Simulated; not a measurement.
# FeO: one candidate structure, part 2 of 3

Aim: relax FeO from this start, structure listed in a database for this formula (P-1, No. 2), and see where it ends.

DFT PBE, scalar-relativistic, plane waves, PAW. The steps go on from the part before.

### Step 3. Coarse relaxation

Contents of input.yaml:

```yaml
crystal:
  lattice:
    - [3.102293764, 0.0, 0.0]
    - [0.0050101454, 5.3756935059, 0.0]
    - [0.1042215934, 1.91140998, 5.0961549748]
  atoms:
    - { symbol: Fe, position: [0.5, 0.0, 0.5], spin: 3.74 }
    - { symbol: Fe, position: [0.0, 0.5, 0.5], spin: 3.79 }
    - { symbol: Fe, position: [0.0, 0.0, 0.0], spin: 3.74 }
    - { symbol: Fe, position: [0.5, 0.5, 0.0], spin: 3.79 }
    - { symbol: O, position: [0.031709, 0.748324, 0.742066], spin: 0.34 }
    - { symbol: O, position: [0.531687, 0.748327, 0.242068], spin: 0.34 }
    - { symbol: O, position: [0.968291, 0.251676, 0.257934], spin: 0.34 }
    - { symbol: O, position: [0.468313, 0.251673, 0.757932], spin: 0.34 }
basis:
  ecutwfc: 420
kpoints:
  mp_grid: { grid: [6, 4, 4] }
hamiltonian:
  xc: pbe
scf:
  occupations: { method: gaussian, width: 0.1 }
  lower_state_search: "off"
output:
  forces: true
  stress: true
  eigenvalues: true
  populations: true
magnetization:
  spin_polarized: true
relax:
  adjacent_minimum: "off"
  f_tol: 0.04
  max_steps: 70
  cell: { stress_tol: 0.4 }
```

The run is started by

```
$ dft run input.yaml --threads 1 --pin off --max-ram 2560MiB --backend cpu --events-out ev --progress --plain --runs-dir out
```

The log of the run:

```text
Warning: at least one further symmetry operation maps every atom of the structure, as the run holds it, onto an atom to within 2.23e-5 (fractional), and is not used: no operation is sought that the atoms, as the run holds them, miss by more than 2.00e-5, twice crystal.symmetry.tolerance (1.0e-5). The run uses 2 unitary operations. The run imposes no operation that its atoms and lattice do not hold. Figures that only the operations left out would make equal are not made equal, and some can differ by far more than the structure misses those operations by: interpolated phonon frequencies and what the tetrahedron methods give by atom among them (crystal.symmetry.tolerance lists what is known). If the more symmetric structure is meant (of a frozen-density pass: in the run whose state it reads), write the positions to more decimals or symmetrise them. If the atoms are displaced on purpose, the operation is rightly left out
Warning: RAYON_NUM_THREADS=1 ignored (pool sized by the plan → 1); use --threads N
Engine: dft, aarch64-unknown-linux-gnu
Pseudopotentials: kind: paw
Pseudopotential: Fe, paw, valence charge 16, recommended cutoff 420 eV (normal), Fe.paw
Pseudopotential: O, paw, valence charge 6, recommended cutoff 420 eV (normal), O.paw
Functional definition: PBE
  parameter kappa = 0.804
  parameter beta = 0.06672455060314922
  exchange = pbe_x(kappa = kappa, mu = beta*pi^2/3)
  correlation = pbe_c(beta = beta)
Crystal: 8 atoms, lattice volume = 84.988 Å³
Basis set: ecut = 420 eV, 1659 PW (Γ), exchange–correlation on 48×72×80 points (8 copies of the dense FFT grid, shifted against one another)
Bands: 63, of which v1, the nominal top of the filled ones, is band 44 counted from 1 (43 counted from 0)
Symmetry: 2 space group operations
Space group: P-1 (ITA 2), of the structure as read, at distance tolerance 4.4e-5 Å
Magnetic group: BNS 2.4 (UNI 4), of the structure as read, at distance tolerance 4.4e-5 Å
k-points: 52 of 96
Non-local potential: Fe, projectors of the file, l = 0: 3, l = 1: 2, l = 2: 3, l = 3: 1
Non-local potential: O, projectors of the file, l = 0: 2, l = 1: 2, l = 2: 1
PAW form: soft (Blöchl's): semilocal exchange-correlation on the pseudo side does not see the compensation charge
PAW one-centre angular grid: Fe, 590 points (default); XC on 64 Gauss nodes
PAW one-centre angular grid: O, 110 points (default); XC on 64 Gauss nodes
Initial density: superposition of atomic densities (chi_scale 0.1, normalization cell, long waves kept (reshape's long-wave potential 0.01 eV rms))
Starting moments: Σ|m| = 16.42 μB on 8 of 8 sites
Initial wavefunctions: pseudopotential atomic-orbital guess
Functional: x = pbe(κ = 0.804, μ = 0.2195149727645171), c = pbe(β = 0.06672455060314922)
SCF iter   1: F=—  HF=-20194.564934 eV  |F-HF|=—  |Δ(HF+E_count)|=         —  Δρ=2.41e-1 (↑9.93e-2 ↓2.41e-1)  dr2=8.19e1  dr2_m=6.42e0  M=11.228 μB ∫|m|=11.228 μB  β_m=0.30  ethr=3.10e-3  ⟨swp⟩=5.5  Hψ=21014  notcnv=0  defer=30
preconditioner: auto → Kerker (q_TF=auto, 2.744 Å⁻¹)  [metal: Δε(μ)=0.001 eV  Ē_g=11.106 eV  σ=0.100 eV  W_gap=0.01  n_scr=30 (ndim 8)  ℏωp=30.1 eV  f_vac=0.000  D(μ)=16.92/eV (n_scr^D=300)]
spin=Collinear: Kerker preconditioning applied to the charge; magnetization (m = ρ↑ − ρ↓) channel mixes plain (no charge-response kernel on spin).
SCF iter   2: F=—  HF=-20187.704152 eV  |F-HF|=—  |Δ(HF+E_count)|=    6.86e0  Δρ=8.41e-2 (↑4.75e-2 ↓8.41e-2)  dr2=5.67e0  dr2_m=1.95e0  M=16.014 μB ∫|m|=16.014 μB  β_m=0.30  ethr=3.10e-3  ⟨swp⟩=3.0  Hψ=14411  notcnv=0  defer=796
SCF iter   3: F=—  HF=-20187.777706 eV  |F-HF|=—  |Δ(HF+E_count)|=   7.36e-2  Δρ=7.23e-2 (↑3.52e-2 ↓7.23e-2)  dr2=5.26e0  dr2_m=1.39e0  M=16.003 μB ∫|m|=16.005 μB  β_m=0.30  ethr=3.10e-3  ⟨swp⟩=2.3  Hψ=10230  notcnv=0  defer=767
SCF iter   4: F=—  HF=-20187.885069 eV  |F-HF|=—  |Δ(HF+E_count)|=   1.07e-1  Δρ=3.97e-2 (↑2.75e-2 ↓3.97e-2)  dr2=1.06e0  dr2_m=5.84e-1  M=16.004 μB ∫|m|=16.009 μB  β_m=0.30  ethr=3.10e-3  ⟨swp⟩=2.0  Hψ=7959  notcnv=0  defer=767
SCF iter   5: F=—  HF=-20188.164493 eV  |F-HF|=—  |Δ(HF+E_count)|=   2.79e-1  Δρ=2.24e-2 (↑2.23e-2 ↓2.24e-2)  dr2=4.55e-1  dr2_m=2.60e-1  M=15.999 μB ∫|m|=16.008 μB  β_m=1.00  ethr=1.21e-3  ⟨swp⟩=2.4  Hψ=10719  notcnv=0  defer=772
SCF iter   6: F=—  HF=-20188.150532 eV  |F-HF|=—  |Δ(HF+E_count)|=   1.40e-2  Δρ=1.77e-2 (↑6.53e-3 ↓1.77e-2)  dr2=2.21e-1  dr2_m=8.05e-2  M=16.017 μB ∫|m|=16.050 μB  β_m=0.30  ethr=5.17e-4  ⟨swp⟩=2.5  Hψ=11284  notcnv=0  defer=773
SCF iter   7: F=—  HF=-20188.208366 eV  |F-HF|=—  |Δ(HF+E_count)|=   5.78e-2  Δρ=7.82e-3 (↑3.83e-3 ↓7.82e-3)  dr2=5.35e-2  dr2_m=1.64e-2  M=16.015 μB ∫|m|=16.050 μB  β_m=0.30  ethr=2.51e-4  ⟨swp⟩=1.6  Hψ=7267  notcnv=0  defer=772
SCF iter   8: F=—  HF=-20188.233426 eV  |F-HF|=—  |Δ(HF+E_count)|=   2.51e-2  Δρ=6.02e-3 (↑2.54e-3 ↓6.02e-3)  dr2=2.77e-2  dr2_m=1.05e-2  M=16.013 μB ∫|m|=16.051 μB  β_m=0.30  ethr=6.08e-5  ⟨swp⟩=1.0  Hψ=5783  notcnv=0  defer=772
Mixer restart at iter 8: flushing history
spin-set hold released at iteration 8 (site moments contracting): the magnetisation degrees of freedom join the quasi-Newton model from the next iteration; the mixer history was flushed
SCF iter   9: F=—  HF=-20188.247355 eV  |F-HF|=—  |Δ(HF+E_count)|=   1.39e-2  Δρ=5.86e-3 (↑2.06e-3 ↓5.86e-3)  dr2=3.93e-2  dr2_m=7.13e-3  M=16.011 μB ∫|m|=16.050 μB  β_m=0.37  ethr=3.14e-5  ⟨swp⟩=2.0  Hψ=7234  notcnv=0  defer=772
SCF iter  10: F=—  HF=-20188.264277 eV  |F-HF|=—  |Δ(HF+E_count)|=   1.69e-2  Δρ=1.59e-2 (↑1.64e-3 ↓1.59e-2)  dr2=2.72e-1  dr2_m=4.64e-2  M=16.010 μB ∫|m|=16.051 μB  β_m=0.12  ethr=3.14e-5  ⟨swp⟩=2.0  Hψ=7869  notcnv=0  defer=772  recentre
SCF iter  11: F=—  HF=-20188.255779 eV  |F-HF|=—  |Δ(HF+E_count)|=   8.50e-3  Δρ=2.01e-3 (↑1.29e-3 ↓2.01e-3)  dr2=1.31e-3  dr2_m=1.74e-3  M=16.011 μB ∫|m|=16.051 μB  β_m=0.23  ethr=3.14e-5  ⟨swp⟩=2.0  Hψ=7653  notcnv=0  defer=772
SCF iter  12: F=—  HF=-20188.262682 eV  |F-HF|=—  |Δ(HF+E_count)|=   6.90e-3  Δρ=2.72e-3 (↑4.68e-4 ↓2.72e-3)  dr2=8.57e-3  dr2_m=1.27e-3  M=16.011 μB ∫|m|=16.054 μB  β_m=0.26  ethr=1.49e-6  ⟨swp⟩=2.0  Hψ=10657  notcnv=0  defer=772
SCF iter  13: F=—  HF=-20188.262602 eV  |F-HF|=—  |Δ(HF+E_count)|=   8.00e-5  Δρ=7.16e-4 (↑2.49e-4 ↓7.16e-4)  dr2=1.71e-4  dr2_m=1.07e-4  M=16.011 μB ∫|m|=16.055 μB  β_m=0.62  ethr=1.49e-6  ⟨swp⟩=1.9  Hψ=7245  notcnv=0  defer=772
SCF iter  14: F=—  HF=-20188.262722 eV  |F-HF|=—  |Δ(HF+E_count)|=   1.20e-4  Δρ=5.82e-4 (↑1.35e-4 ↓5.82e-4)  dr2=2.58e-4  dr2_m=6.24e-5  M=16.011 μB ∫|m|=16.055 μB  β_m=0.81  ethr=1.94e-7  ⟨swp⟩=2.6  Hψ=10178  notcnv=0  defer=772
SCF iter  15: F=—  HF=-20188.262932 eV  |F-HF|=—  |Δ(HF+E_count)|=   2.10e-4  Δρ=2.07e-3 (↑1.74e-4 ↓2.07e-3)  dr2=5.17e-3  dr2_m=7.30e-4  M=16.011 μB ∫|m|=16.056 μB  β_m=0.47  ethr=1.94e-7  ⟨swp⟩=2.0  Hψ=10117  notcnv=0  defer=772  recentre
SCF iter  16: F=—  HF=-20188.262754 eV  |F-HF|=—  |Δ(HF+E_count)|=   1.78e-4  Δρ=1.33e-4 (↑6.57e-5 ↓1.33e-4)  dr2=1.69e-5  dr2_m=3.32e-6  M=16.011 μB ∫|m|=16.056 μB  β_m=0.74  ethr=1.94e-7  ⟨swp⟩=2.4  Hψ=10003  notcnv=0  defer=772
SCF iter  17: F=—  HF=-20188.262686 eV  |F-HF|=—  |Δ(HF+E_count)|=   6.79e-5  Δρ=1.19e-4 (↑1.74e-5 ↓1.19e-4)  dr2=1.30e-5  dr2_m=2.63e-6  M=16.011 μB ∫|m|=16.056 μB  β_m=0.87  ethr=1.93e-8  ⟨swp⟩=2.6  Hψ=9694  notcnv=0  defer=772
SCF iter  18: F=—  HF=-20188.262688 eV  |F-HF|=—  |Δ(HF+E_count)|=   2.09e-6  Δρ=1.08e-4 (↑1.77e-5 ↓1.08e-4)  dr2=1.41e-5  dr2_m=1.94e-6  M=16.011 μB ∫|m|=16.056 μB  β_m=0.86  ethr=1.48e-8  ⟨swp⟩=2.4  Hψ=8141  notcnv=0  defer=772
SCF iter  19: F=—  HF=-20188.262688 eV  |F-HF|=—  |Δ(HF+E_count)|=   2.81e-7  Δρ=3.60e-5 (↑1.10e-5 ↓3.60e-5)  dr2=1.44e-6  dr2_m=2.10e-7  M=16.011 μB ∫|m|=16.056 μB  β_m=0.93  ethr=1.48e-8  ⟨swp⟩=1.0  Hψ=5786  notcnv=0  defer=772
SCF iter  20: F=—  HF=-20188.262688 eV  |F-HF|=—  |Δ(HF+E_count)|=   1.27e-7  Δρ=4.21e-5 (↑7.11e-6 ↓4.21e-5)  dr2=1.96e-6  dr2_m=3.02e-7  M=16.011 μB ∫|m|=16.056 μB  β_m=0.93  ethr=1.63e-9  ⟨swp⟩=2.5  Hψ=8249  notcnv=0  defer=772
SCF iter  21: F=—  HF=-20188.262688 eV  |F-HF|=—  |Δ(HF+E_count)|=   2.30e-7  Δρ=8.51e-5 (↑7.41e-6 ↓8.51e-5)  dr2=8.82e-6  dr2_m=1.22e-6  M=16.011 μB ∫|m|=16.056 μB  β_m=0.55  ethr=1.63e-9  ⟨swp⟩=2.0  Hψ=6951  notcnv=0  defer=772  recentre
SCF iter  22: F=—  HF=-20188.262688 eV  |F-HF|=—  |Δ(HF+E_count)|=   2.63e-7  Δρ=2.65e-5 (↑3.39e-6 ↓2.65e-5)  dr2=8.07e-7  dr2_m=1.19e-7  M=16.011 μB ∫|m|=16.056 μB  β_m=0.54  ethr=1.63e-9  ⟨swp⟩=2.0  Hψ=6637  notcnv=0  defer=772
iter 23 did not close the SCF: its close was put off until two iterations running show no level that it waits for move by more than its bar (scf_convergence_deferred on its scf_iter line)
SCF iter  23: F=-20188.262688 eV  HF=-20188.262688 eV  |F-HF|=3.01e-8  |Δ(HF+E_count)|=   2.18e-8  Δρ=5.49e-6 (↑1.82e-6 ↓5.49e-6)  dr2=3.66e-8  dr2_m=4.78e-9  M=16.011 μB ∫|m|=16.056 μB  β_m=0.50  ethr=1.14e-10  ⟨swp⟩=7.4  Hψ=27181  notcnv=0
iter 24 did not close the SCF: its close was put off until two iterations running show no level that it waits for move by more than its bar (scf_convergence_deferred on its scf_iter line)
SCF iter  24: F=-20188.262688 eV  HF=-20188.262688 eV  |F-HF|=4.71e-9  |Δ(HF+E_count)|=  9.57e-10  Δρ=2.42e-6 (↑4.83e-7 ↓2.42e-6)  dr2=6.30e-9  dr2_m=1.03e-9  M=16.011 μB ∫|m|=16.056 μB  β_m=0.75  ethr=4.16e-11  ⟨swp⟩=2.0  Hψ=15592  notcnv=0
SCF iter  25: F=-20188.262688 eV  HF=-20188.262688 eV  |F-HF|=1.68e-8  |Δ(HF+E_count)|=   1.14e-9  Δρ=3.83e-6 (↑3.30e-7 ↓3.83e-6)  dr2=1.82e-8  dr2_m=2.51e-9  M=16.011 μB ∫|m|=16.056 μB  ethr=7.16e-12  ⟨swp⟩=1.4  Hψ=14403  notcnv=0
SCF 1 converged in 25 iterations: F = -20188.262688 eV  dr2 = 1.82e-8
relax step   1: F+E_penalty+E_count = -20188.26268792 eV  Δ(F+E_penalty+E_count) = +0.000e0 eV  max|allowed force component| = 2.080e-1 eV/Å  Δτ_max = 0.0000 Å  P = -8.628 GPa  Ω = 84.988 Å³  (25 SCF iters, dr2 threshold 1.00e-7 eV, accepted)
[... from here on, the SCF cycles and remarks between the steps are left out ...]
relax step   2: F+E_penalty+E_count = -20188.41708145 eV  Δ(F+E_penalty+E_count) = -1.544e-1 eV  max|allowed force component| = 2.380e-1 eV/Å  Δτ_max = 0.0181 Å  P = -2.761 GPa  Ω = 81.760 Å³  energy of the carried Pulay correction = +1.298e-2 eV  (13 SCF iters, dr2 threshold 8.00e-7 eV, accepted)
relax step   3: F+E_penalty+E_count = -20188.46857149 eV  Δ(F+E_penalty+E_count) = -5.149e-2 eV  max|allowed force component| = 1.828e-1 eV/Å  Δτ_max = 0.0315 Å  P = +1.421 GPa  Ω = 79.687 Å³  energy of the carried Pulay correction = +2.158e-2 eV  (12 SCF iters, dr2 threshold 8.00e-7 eV, accepted)
relax step   4: F+E_penalty+E_count = -20188.48844207 eV  Δ(F+E_penalty+E_count) = -1.987e-2 eV  max|allowed force component| = 1.010e-1 eV/Å  Δτ_max = 0.0256 Å  P = +0.509 GPa  Ω = 79.949 Å³  energy of the carried Pulay correction = +2.048e-2 eV  (10 SCF iters, dr2 threshold 8.00e-7 eV, accepted)
relax step   5: F+E_penalty+E_count = -20188.49632501 eV  Δ(F+E_penalty+E_count) = -7.883e-3 eV  max|allowed force component| = 2.404e-3 eV/Å  Δτ_max = 0.0326 Å  P = +0.015 GPa  Ω = 80.121 Å³  energy of the carried Pulay correction = +1.977e-2 eV  (10 SCF iters, dr2 threshold 8.00e-7 eV, accepted)
relax step   6: F+E_penalty+E_count = -20188.48190196 eV  Δ(F+E_penalty+E_count) = +1.442e-2 eV  max|allowed force component| = 2.425e-3 eV/Å  Δτ_max = 0.0000 Å  P = -0.265 GPa  Ω = 80.121 Å³  stress off target by 4.58e-1 GPa  SCF on the basis re-selected at this cell (its energy is not comparable with the rows above)  (10 SCF iters)
relax step   7: F+E_penalty+E_count = -20188.48262222 eV  Δ(F+E_penalty+E_count) = -7.203e-4 eV  max|allowed force component| = 2.116e-4 eV/Å  Δτ_max = 0.0008 Å  P = -0.005 GPa  Ω = 80.009 Å³  energy of the carried Pulay correction = +4.487e-4 eV  (6 SCF iters, dr2 threshold 5.24e-7 eV, accepted)
relax step   8: F+E_penalty+E_count = -20188.48230855 eV  Δ(F+E_penalty+E_count) = +3.137e-4 eV  max|allowed force component| = 1.730e-4 eV/Å  Δτ_max = 0.0000 Å  P = -0.011 GPa  Ω = 80.009 Å³  stress off target by 2.44e-2 GPa  SCF on the basis re-selected at this cell (its energy is not comparable with the rows above)  (6 SCF iters)
basis re-selected at this cell: Δ(F+E_penalty+E_count) = +3.137e-4 eV, ΔP = -0.005 GPa vs the last step (what re-selecting the basis moved, of the pressure what is left beyond the Pulay correction that the steps carried, after the strain that the cell walked since its last selection, with what the two solves' SCF thresholds leave and, on support functions, any second-order correction that the steps lacked; it is no measure of the basis error at this ecutwfc). This SCF's stress stands 2.44e-2 GPa from its target on what of the cell is left free (relax.cell.stress_tol is 4.00e-1 GPa) and its largest allowed force component is 1.73e-4 eV/Å (relax.f_tol is 4.00e-2 eV/Å): within both
SCF converged after 6 iterations
Magnetization: 16.0082 μB (52.0041 up, 35.9959 down)
Absolute magnetization: 16.0569 μB (∫|ρ↑−ρ↓|, with the PAW one-centre terms)
Spin contamination: 0.0441 ħ² per cell (⟨S²⟩ above its minimum at these occupations)
Per-site moments (μB) at R_I (Å): [(3.446954011246803, 0.8864576393257059), (3.446923349023866, 0.886426463130156), (3.446946566873221, 0.8864578107103548), (3.4469295151980828, 0.8864266345088584), (0.3209624123515654, 0.886426463130156), (0.3209623797975411, 0.8864266345088584), (0.32096241235156536, 0.8864264631301563), (0.3209623797975411, 0.886426634508859)]
Free energy (F): -20188.482309 eV
Harris-Foulkes:  -20188.482309 eV  (|F-HF|=3.49e-10)
Internal energy: -20188.460342 eV  (E = F + TS)
E sigma→0 (E₀):  -20188.471325 eV
Entropy (-TS):   -0.021967 eV (-2.746 meV/atom)
Fermi energy:    14.633260 eV
--- Per-component energies (eV) ---
  E_band       = -1065.493631
  E_kinetic    = 2060.814258
  E_local      = -10389.084885  (includes V_loc(G=0)·N_el)
  E_nonlocal   = 1117.656841
  E_hartree    = 4237.708425
  E_xc         = -751.805083
  E_vxc        = -964.109248  (∫ρ·V_xc dr)
  E_paw        = -6117.708367  (= ΣΔE_a)
  E_vpaw       = -1366.198803  (= ΣTr[D̂ρ^β])
  E_aug_tail   = 0.013561  (compensation charges beyond the density's cutoff)
  E_ewald      = -10346.055093
  E_smearing   = -0.021967  (= −TS)
  E_closure    = -0.000000  (closes the sum)
  Σ components = -20188.482309   (vs F -20188.482309, Δ=0.00e0)
--- Forces (eV/Å), atoms counted from 1 ---
  atom   1  Fe     0.00000000     0.00000000     0.00000000
  atom   2  Fe     0.00000000     0.00000000     0.00000000
  atom   3  Fe     0.00000000     0.00000000     0.00000000
  atom   4  Fe     0.00000000     0.00000000     0.00000000
  atom   5  O     -0.00017303     0.00013198     0.00009382
  atom   6  O     -0.00017281     0.00013221     0.00008661
  atom   7  O      0.00017303    -0.00013198    -0.00009382
  atom   8  O      0.00017281    -0.00013221    -0.00008661
  max |Σ_I F_I| component: 2.71e-20 eV/Å
--- Stress (GPa, compression-positive) ---
       -0.004811      -0.010205       0.007246
       -0.010203      -0.008013      -0.008482
        0.007245      -0.008487      -0.019724
  P = ⅓ Tr σ = -0.0108 GPa (-0.108 kbar)
--- Band table (eV; the first three rows and the last of 104) ---
  k-point 0 ↑: bands = ["-75.2576", "-75.2521", "-75.2521", "-75.2503", "-41.3460", "-41.3458", "-41.3373", "-41.3133", "-41.3066", "-41.2975", "-41.2973", "-41.2934", "-41.2933", "-41.2933", "-41.2888", "-41.2861", "-6.1618", "-5.0054", "-4.9656", "-4.9650", "5.8389", "5.8395", "7.2211", "7.9317", "7.9322", "7.9635", "7.9652", "9.5506", "9.6372", "9.8467", "10.7395", "10.7511", "10.7590", "10.7752", "10.7769", "10.7915", "10.9606", "10.9751", "11.3576", "11.5887", "11.5895", "11.5960", "11.5961", "11.8527", "11.8569", "11.8665", "12.1540", "12.1547", "14.2891", "14.2892", "14.3123", "14.3129", "14.6526", "18.6184", "18.6200", "19.8476", "23.0863", "23.0897", "23.3367", "25.3339", "26.9705", "26.9731", "27.1391"]
[... 3 lines left out ...]
--- Relaxed structure (6 steps of the walk, 6 accepted, 2 SCFs on fresh bases) ---
  F+E_penalty+E_count = -20188.48230855 eV   max|allowed force component| = 1.730e-4 eV/Å   (the final SCF, on the basis selected at the relaxed cell)
  cell:  # Å, volume = 80.0087 Å³
    - [3.063721611260416, -0.0013411121998856655, -0.031143457334227492]
    - [0.0026239560832022894, 5.262307031065741, -0.06078035198298063]
    - [0.050939936644284776, 1.813477336379073, 4.941172523604406]
  atoms:
    - { symbol: Fe, position: [0.5, 0.0, 0.5] }
    - { symbol: Fe, position: [1.734723475976807e-18, 0.5, 0.49999999999999994] }
    - { symbol: Fe, position: [-5.146525701130018e-21, 1.1500925663074935e-20, 2.2604587457842328e-20] }
    - { symbol: Fe, position: [0.5, 0.5, 0.0] }
    - { symbol: O, position: [1.762296516270509e-5, 0.7499978851894216, 0.7499932733976924] }
    - { symbol: O, position: [0.5000175938250909, 0.7499978046290788, 0.2499934505903462] }
    - { symbol: O, position: [0.9999823770348375, 0.25000211481057816, 0.2500067266023076] }
    - { symbol: O, position: [0.4999824061749091, 0.2500021953709208, 0.7500065494096538] }
--- Löwdin populations: 8 sites ---
  site symbol       q [e]    m [muB]
     0     Fe     14.8844     3.5875
     1     Fe     14.8844     3.5875
     2     Fe     14.8844     3.5875
     3     Fe     14.8843     3.5875
     4      O      6.9930     0.4205
     5      O      6.9930     0.4205
     6      O      6.9930     0.4205
     7      O      6.9930     0.4205
  spilling = 0.005576 (of n_electrons = 88.000000)
```

Wall time 6.9 min (1 thread of Arm Neoverse V1, shared host); peak memory 0.68 GiB.

Step by step:

| step | E - E(step 1) (eV/cell) | largest force component (eV/Å) | pressure (GPa) | volume (Å³) |
| --- | --- | --- | --- | --- |
| 1 | 0.0000 | 0.2080 | -8.63 | 84.99 |
| 2 | -0.1544 | 0.2380 | -2.76 | 81.76 |
| 3 | -0.2059 | 0.1828 | 1.42 | 79.69 |
| 4 | -0.2258 | 0.1010 | 0.51 | 79.95 |
| 5 | -0.2336 | 0.0024 | 0.01 | 80.12 |
| 6 | -0.2192 | 0.0024 | -0.26 | 80.12 |
| 7 | -0.2199 | 0.0002 | -0.01 | 80.01 |
| 8 | -0.2196 | 0.0002 | -0.01 | 80.01 |

Step 1 is the start. Steps 6, 8 each repeat the geometry before them on a plane-wave basis chosen anew, so the energy can jump there without any move.

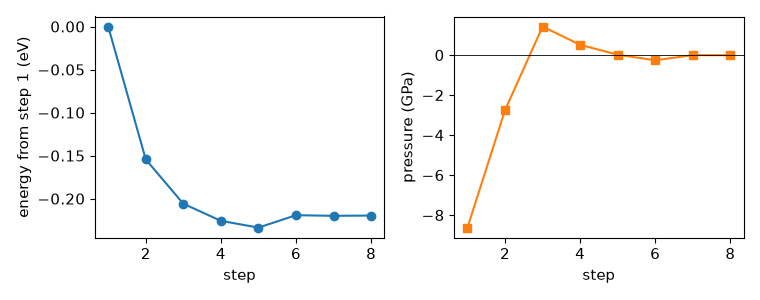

Energy and pressure along the relaxation.

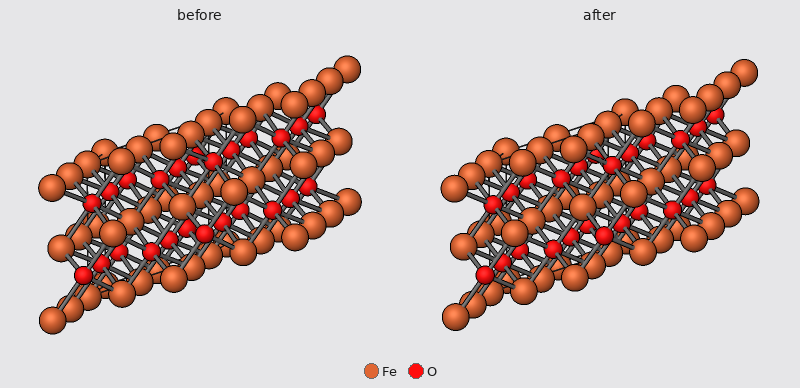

The structure before (left) and after (right) the relaxation, drawn at the same scale.

|  | before | after | change |
| --- | --- | --- | --- |
| a (Å) | 3.102 | 3.064 | -1.2 % |
| b (Å) | 5.376 | 5.263 | -2.1 % |
| c (Å) | 5.444 | 5.264 | -3.3 % |
| α (°) | 69.44 | 70.51 | +1.5 % |
| β (°) | 88.90 | 90.00 | +1.2 % |
| γ (°) | 89.95 | 89.99 | 0.0 % |
| volume (Å³/atom) | 10.62 | 10.00 | -5.9 % |
| shortest distance (Å) | 2.087 | 2.149 | +3.0 % |
| space group (0.01 Å) | P-1 | Immm | changed |

Per atom:

| atom | moment in the atom's sphere (μB) | Löwdin electrons |
| --- | --- | --- |
| Fe1 | 3.45 | 14.88 |
| Fe2 | 3.45 | 14.88 |
| Fe3 | 3.45 | 14.88 |
| Fe4 | 3.45 | 14.88 |
| O5 | 0.32 | 6.99 |
| O6 | 0.32 | 6.99 |
| O7 | 0.32 | 6.99 |
| O8 | 0.32 | 6.99 |

The Löwdin counts miss 0.49 of the 88 electrons, which the atomic orbitals do not span, so they are no charges.

(Part 2 of 3 ends here.)
